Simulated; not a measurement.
# RbBr: symmetry broken, then relaxed

Aim: for RbBr, break the symmetry and see whether a relaxation comes back.

Method: DFT PBE, scalar-relativistic, plane waves, PAW.

3 further runs of the same task are left out: 1 that didn't finish, 2 set aside as unsound or not needed.

## 1. The starting structure

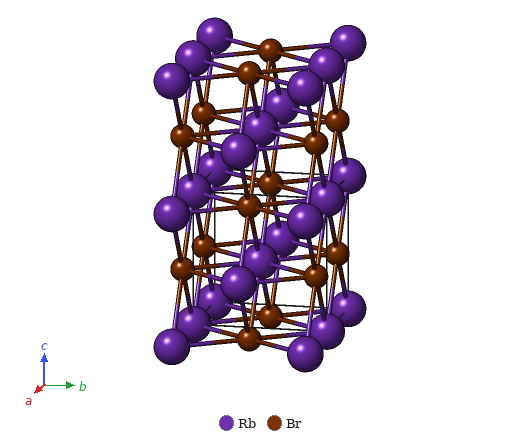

The starting structure, seen slightly off an axis (rubidium purple, bromine brown). 2×1×2 cells are drawn. Atoms on the faces are drawn again on the opposite ones.

Structure file:

```xyz
4
Lattice="-4.1929 0.0000 0.0000 0.0000 4.1929 4.1929 0.0000 4.1929 -4.1929" Properties=species:S:1:pos:R:3 pbc="T T T"
Rb   -4.1929    4.1929    0.0000
Rb   -4.1929    0.0000    0.0000
Br   -2.0965    2.0965    2.0965
Br   -2.0965    2.0965   -2.0965
```

It goes back to an entry of the Materials Project, which need not be the stable form.

It is built from the cell relaxed beforehand with the same method (36.86 Å³/atom).

## 2. The undisturbed cell

Contents of input.yaml:

```yaml
crystal:
  lattice:
    - [-4.1929010518, 0.0, 0.0]
    - [0.0, 4.1929010518, 4.1929010518]
    - [0.0, 4.1929010518, -4.1929010518]
  atoms:
    - { symbol: Rb, position: [1.0, 0.5, 0.5] }
    - { symbol: Rb, position: [1.0, 0.0, 0.0] }
    - { symbol: Br, position: [0.5, 0.5, 0.0] }
    - { symbol: Br, position: [0.5, 0.0, 0.5] }
basis:
  ecutwfc: 420
kpoints:
  mp_grid: { grid: [6, 4, 4] }
hamiltonian:
  xc: pbe
scf:
  occupations: { method: gaussian, width: 0.05 }
output:
  forces: true
  stress: true
  eigenvalues: true
```

Command:

```sh
> dft run input.yaml --threads 1 --pin off --max-ram 2560MiB --backend cpu --events-out ev --progress --plain --runs-dir out
```

The program printed, cut to the lines that bear on the results:

```text
Warning: RAYON_NUM_THREADS=1 ignored (pool sized by the plan → 1); use --threads N
[...]
Pseudopotentials: kind: paw
Pseudopotential: Rb, paw, valence charge 9, recommended cutoff 420 eV (normal), Rb.paw
Pseudopotential: Br, paw, valence charge 7, recommended cutoff 420 eV (normal), Br.paw
Functional definition: PBE
[...]
Crystal: 4 atoms, lattice volume = 147.426 Å³
Basis set: ecut = 420 eV, 2871 PW (Γ), exchange–correlation on 60×80×80 points (8 copies of the dense FFT grid, shifted against one another)
Bands: 20, of which v1, the nominal top of the filled ones, is band 16 counted from 1 (15 counted from 0)
Symmetry: 32 space group operations
Space group: Pm-3m (ITA 221), of the structure as read, at distance tolerance 5.3e-5 Å
[...]
E sigma→0 (E₀):  -12107.920645 eV
Fermi energy:    4.321118 eV
[...]
--- Forces (eV/Å), atoms counted from 1 ---
  atom   1  Rb     0.00000000     0.00000000    -0.00000000
  atom   2  Rb    -0.00000000    -0.00000000     0.00000000
  atom   3  Br     0.00000000    -0.00000000    -0.00000000
  atom   4  Br    -0.00000000     0.00000000     0.00000000
[...]
--- Stress (GPa, compression-positive) ---
        0.038272      -0.000000      -0.000000
       -0.000000       0.037548       0.000000
       -0.000000       0.000000       0.037548
  P = ⅓ Tr σ = 0.0378 GPa (0.378 kbar)
--- Band table (eV; the first three rows and the last of 24) ---
  k-point 0: bands = ["-22.8224", "-22.7907", "-10.1820", "-10.0154", "-7.0735", "-7.0735", "-6.8099", "-6.8099", "-6.8099", "-6.7427", "1.3642", "1.3642", "2.2078", "2.2078", "2.2078", "2.3579", "6.2836", "7.6469", "7.9894", "7.9894"]
[...]
```

It took 3 s on 1 thread of Arm Neoverse V2, shared host; peak memory 0.36 GiB.

The cell is repeated 2 times, 4 atoms in all. The reference gives a free energy of -12107.9206 eV, pressure 0.04 GPa, largest force 0.000 eV/Å and gap on the mesh 3.93 eV.

## 3. The disturbance

Cell sheared at random, sigma 0.06, atoms nudged by 0.01 Å. Displacements in the unstrained cell, with the mean shift removed:

```csv
atom,ux (Å),uy (Å),uz (Å)
Rb1,0.017,-0.004,-0.008
Rb2,-0.003,0.015,0.007
Br3,0.005,0.001,-0.008
Br4,-0.019,-0.012,0.008
```

Strain (xx, yy, zz, yz, xz, xy; engineering shear): (-0.0231, 0.0117, 0.0114, -0.0157, -0.0037, 0.0313).

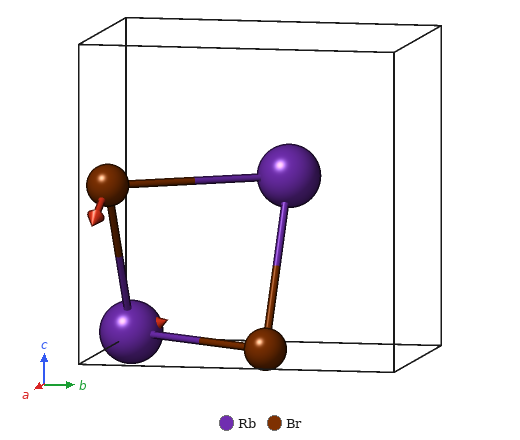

The displacements as arrows, enlarged. Each atom of the cell is drawn once.

## 4. The disturbed cell, one point

Contents of input.yaml:

```yaml
crystal:
  lattice:
    - [-4.0961115062, -0.0655465521, 0.0076516097]
    - [0.0578949424, 4.2088585915, 4.2078646406]
    - [0.0731981617, 4.2747270086, -4.2737330577]
  atoms:
    - { symbol: Rb, position: [0.9960125027, 0.4986219513, 0.5004975466] }
    - { symbol: Rb, position: [1.0006784735, 0.0026236013, 0.0009357406] }
    - { symbol: Br, position: [0.4988948938, 0.4991819768, 0.0010065129] }
    - { symbol: Br, position: [0.50441413, -0.0004275294, 0.4975601999] }
basis:
  ecutwfc: 420
kpoints:
  mp_grid: { grid: [6, 4, 4] }
hamiltonian:
  xc: pbe
scf:
  occupations: { method: gaussian, width: 0.05 }
output:
  forces: true
  stress: true
  eigenvalues: true
```

Command:

```sh
> dft run input.yaml --threads 1 --pin off --max-ram 2560MiB --backend cpu --events-out ev --progress --plain --runs-dir out
```

The program printed, cut to the lines that bear on the results:

```text
Warning: RAYON_NUM_THREADS=1 ignored (pool sized by the plan → 1); use --threads N
[...]
[... 4 set-up lines as earlier in the session ...]
[...]
Crystal: 4 atoms, lattice volume = 147.321 Å³
[...]
--- Stress (GPa, compression-positive) ---
        0.734153      -0.131552      -0.008198
       -0.131552      -0.258994       0.070192
       -0.008198       0.070192      -0.250442
  P = ⅓ Tr σ = 0.0749 GPa (0.749 kbar)
--- Band table (eV; the first three rows and the last of 52) ---
  k-point 0: bands = ["-22.8191", "-22.7913", "-10.1756", "-10.0260", "-7.0606", "-7.0530", "-6.8146", "-6.8128", "-6.7897", "-6.7326", "1.3608", "1.3859", "2.1559", "2.1652", "2.3325", "2.4649", "6.2832", "7.5842", "7.9342", "8.0689"]
[...]
```

Run time: 11 s. Hardware: 1 thread of Arm Neoverse V2, shared host; peak memory 0.38 GiB.

(Continued in part 2 of 4.)
